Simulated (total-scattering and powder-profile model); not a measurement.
# Preferred orientation in the powder pattern of Ga₂S₃

Ga₂S₃, monoclinic, space group Cc (No. 9), a = 11.107 Å, b = 6.395 Å, c = 7.021 Å and β = 121.2°. The lines were simulated for Cu Kα₁ and Kα₂ radiation, once for crystallites that point in all directions alike and once for a sample with a preferred orientation. Lines that stand closer than their width are drawn as one, and each pattern is scaled to its own strongest.

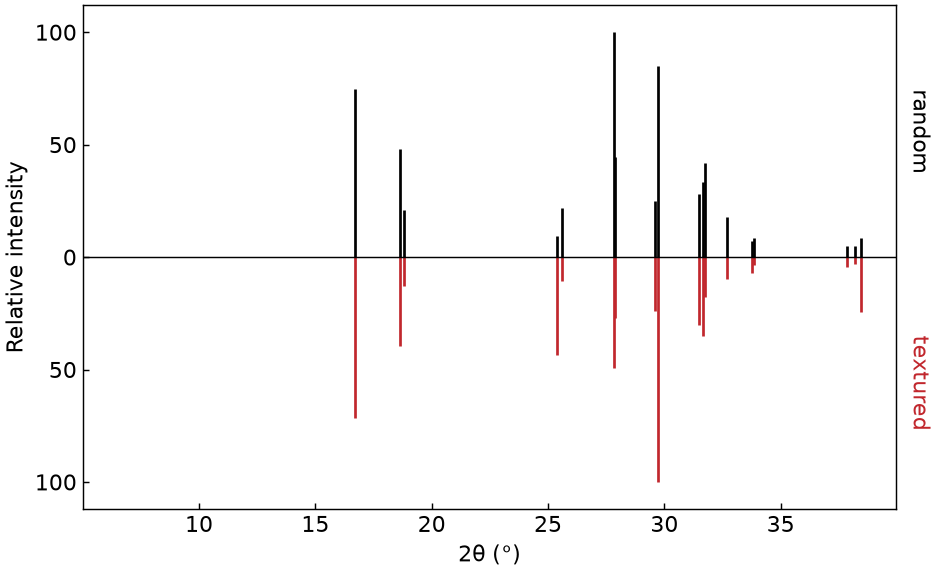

(311̄) at 27.8° changes most, from 100 % to 49 % of the strongest peak. The texture follows the March–Dollase function with parameter 0.5, under 1: crystallites lie mostly with (111) planes parallel to the sample's surface, as plates do, and reflections of planes near to them gain. Positions don't change, so such a pattern still fits the lattice but not the intensities that the structure alone would give.
